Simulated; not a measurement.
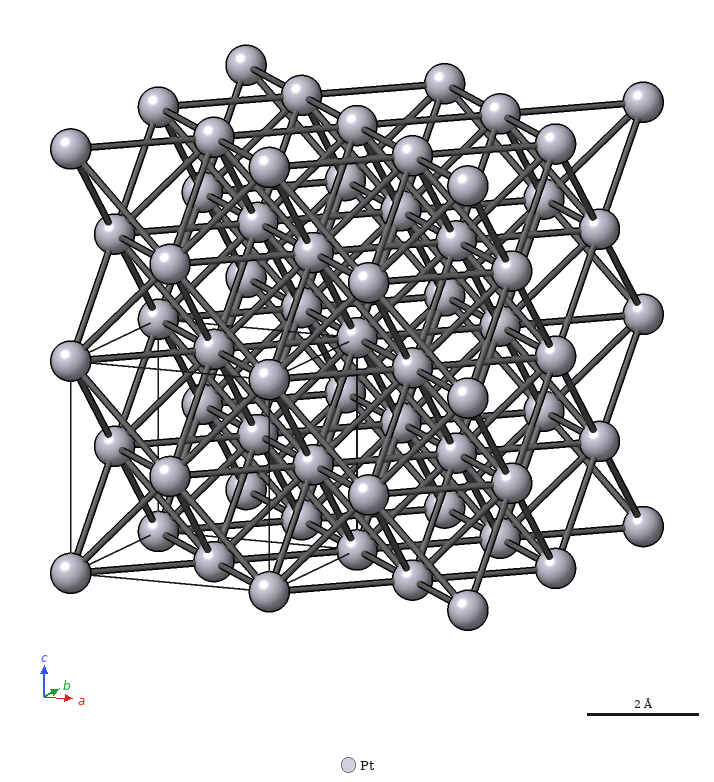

Fig. 1: The structure (ball-and-stick view of the cell 4 times as large as that of the calculation, set on its symmetry axes, repeated 2 × 2 × 2, seen slightly off an axis). Near neighbours in the crystal (not all of them lie inside the picture): Pt has 12 Pt at 2.79 Å.

Pt: single-point calculation

Pt (1 atom in the cell), computed with DFT PBE, scalar-relativistic, plane waves, PAW, no spin polarisation.

The structure derives from a Materials Project entry.

### Input file
```yaml
crystal:
  lattice:
    - [0.0, 1.97157518, 1.97157518]
    - [1.97157518, 0.0, 1.97157518]
    - [1.97157518, 1.97157518, 0.0]
  atoms:
    - { symbol: Pt, position: [0.0, 0.0, 0.0] }
basis:
  ecutwfc: 420
kpoints:
  mp_grid: { grid: [8, 8, 8] }
hamiltonian:
  xc: pbe
scf:
  occupations: { method: gaussian, width: 0.1 }
output:
  forces: true
  stress: true
  eigenvalues: true
```

Run as:
```bash
dft run input.yaml --threads 4 --pin off --max-ram 8192MiB --backend cpu --events-out ev --progress --plain --runs-dir out
```

### The program's output
```
Engine: dft, x86_64-unknown-linux-gnu
Pseudopotentials: kind: paw
Pseudopotential: Pt, paw, valence charge 18, recommended cutoff 420 eV (normal), Pt.paw
Functional definition: PBE
  parameter kappa = 0.804
  parameter beta = 0.06672455060314922
  exchange = pbe_x(kappa = kappa, mu = beta*pi^2/3)
  correlation = pbe_c(beta = beta)
Crystal: 1 atoms, lattice volume = 15.327 Å³
Basis set: ecut = 420 eV, 307 PW (Γ), exchange–correlation on 40×40×40 points (8 copies of the dense FFT grid, shifted against one another)
Bands: 13, of which v1, the nominal top of the filled ones, is band 9 counted from 1 (8 counted from 0)
Symmetry: 48 space group operations
Space group: Fm-3m (ITA 225), of the structure as read, at distance tolerance 2.5e-5 Å
k-points: 29 of 512
Non-local potential: Pt, projectors of the file, l = 0: 3, l = 1: 2, l = 2: 2, l = 3: 1
PAW form: soft (Blöchl's): semilocal exchange-correlation on the pseudo side does not see the compensation charge
PAW one-centre angular grid: Pt, 590 points (default); XC on 64 Gauss nodes
Initial density: superposition of atomic densities (neutral atoms: chi_scale 0, normalization atom), corrected by the library's trained network
Initial wavefunctions: pseudopotential atomic-orbital guess
Functional: x = pbe(κ = 0.804, μ = 0.2195149727645171), c = pbe(β = 0.06672455060314922)
SCF iter   1: F=—  HF=-12522.999373 eV  |F-HF|=—  |Δ(HF+E_count)|=         —  Δρ=4.49e-3  dr2=1.93e-3  ethr=1.77e-3  ⟨swp⟩=4.9  Hψ=2049  notcnv=0
preconditioner: auto → none  [metal: Δε(μ)=0.136 eV  Ē_g=13.953 eV  σ=0.100 eV  W_gap=0.49  n_scr=8 (ndim 8)  ℏωp=30.0 eV  f_vac=0.000  D(μ)=1.81/eV (n_scr^D=26)  sad-step TF]
SCF iter   2: F=—  HF=-12522.999254 eV  |F-HF|=—  |Δ(HF+E_count)|=   1.19e-4  Δρ=2.32e-3  dr2=4.66e-4  ethr=1.07e-5  ⟨swp⟩=1.7  Hψ=679  notcnv=0
SCF iter   3: F=—  HF=-12522.999322 eV  |F-HF|=—  |Δ(HF+E_count)|=   6.81e-5  Δρ=2.43e-4  dr2=2.80e-6  ethr=2.59e-6  ⟨swp⟩=2.0  Hψ=512  notcnv=0
SCF iter   4: F=—  HF=-12522.999328 eV  |F-HF|=—  |Δ(HF+E_count)|=   5.64e-6  Δρ=4.92e-5  dr2=1.16e-7  ethr=1.56e-8  ⟨swp⟩=2.7  Hψ=642  notcnv=0
iter 5 did not close the SCF: its close was put off for the readings that it lacked (scf_convergence_deferred on its scf_iter line)
SCF iter   5: F=-12522.999328 eV  HF=-12522.999328 eV  |F-HF|=5.77e-10  |Δ(HF+E_count)|=   1.38e-7  Δρ=4.38e-6  dr2=1.82e-9  ethr=6.45e-10  ⟨swp⟩=2.1  Hψ=499  notcnv=0
SCF iter   6: F=-12522.999328 eV  HF=-12522.999328 eV  |F-HF|=1.82e-12  |Δ(HF+E_count)|=  1.00e-10  Δρ=3.51e-7  dr2=7.47e-12  ethr=1.01e-11  ⟨swp⟩=2.2  Hψ=1180  notcnv=0
SCF 1 converged in 6 iterations: F = -12522.999328 eV  dr2 = 7.47e-12
  greatest PAW one-centre occupation: 1.000 electrons in one spin orbital (limit 2), on the Pt atom at site 0 (counted from 0), in its partial waves of l = 0
SCF converged after 6 iterations
Free energy (F): -12522.999328 eV
Harris-Foulkes:  -12522.999328 eV  (|F-HF|=1.82e-12)
Internal energy: -12522.990188 eV  (E = F + TS)
E sigma→0 (E₀):  -12522.994758 eV
Entropy (-TS):   -0.009140 eV (-9.140 meV/atom)
Fermi energy:    22.832823 eV
--- Per-component energies (eV) ---
  E_band       = -136.644012
  E_kinetic    = 637.446830
  E_local      = -1481.393394  (includes V_loc(G=0)·N_el)
  E_nonlocal   = 199.594489
  E_hartree    = 549.491079
  E_xc         = -261.891860
  E_vxc        = -303.000746  (∫ρ·V_xc dr)
  E_paw        = -9453.862418  (= ΣΔE_a)
  E_vpaw       = -288.273456  (= ΣTr[D̂ρ^β])
  E_aug_tail   = 0.000204  (compensation charges beyond the density's cutoff)
  E_ewald      = -2712.375119
  E_smearing   = -0.009140  (= −TS)
  E_closure    = 0.000000  (closes the sum)
  Σ components = -12522.999328   (vs F -12522.999328, Δ=0.00e0)
--- Forces (eV/Å), atoms counted from 1 ---
  atom   1  Pt    -0.00000000     0.00000000     0.00000000
  max |Σ_I F_I| component: 5.55e-32 eV/Å
--- Stress (GPa, compression-positive) ---
        4.730827      -0.000000      -0.000000
        0.000000       4.730827      -0.000000
        0.000000       0.000000       4.730827
  P = ⅓ Tr σ = 4.7308 GPa (47.308 kbar)
--- Band table (eV; the first three rows and the last of 29) ---
  k-point 0: bands = ["-75.6051", "-29.6038", "-29.6038", "-29.6038", "12.8488", "19.1701", "19.1701", "19.1701", "21.2687", "21.2687", "37.5644", "42.4131", "42.4131"]
  k-point 1: bands = ["-75.6007", "-29.6703", "-29.6134", "-29.6134", "13.4522", "18.9362", "19.3847", "19.3847", "21.1723", "21.1723", "38.4184", "39.9662", "43.3128"]
  k-point 2: bands = ["-75.5898", "-29.8288", "-29.6365", "-29.6365", "14.8709", "18.8379", "19.5351", "19.5351", "21.4472", "21.4472", "36.1004", "39.2132", "45.2853"]
  k-point 28: bands = ["-75.5643", "-29.8996", "-29.8996", "-29.7752", "17.3507", "18.4296", "18.4296", "20.9173", "23.3462", "29.9046", "31.0895", "31.0895", "34.7882"]
```

### Results in brief

| quantity | value |
| --- | --- |
| outcome | converged |
| space group (tolerance 0.01 Å) | Fm-3m (225) |
| electrons treated | 18 |
| free energy | −12522.9993 eV |
| Fermi energy | 22.833 eV |
| gap on the k-point mesh | none (metallic) |
| pressure | 4.73 GPa |
| largest force (length of the vector) | under 0.001 eV/Å |
| hardware | 4 threads of Intel Xeon @ 2.70GHz, 189 GiB of memory available, shared host |
| wall time | 0.72 s (CPU time 1.2 s) |
| peak memory | 0.29 GiB |

### Remarks

Spin–orbit coupling is left out, which matters for Pt.
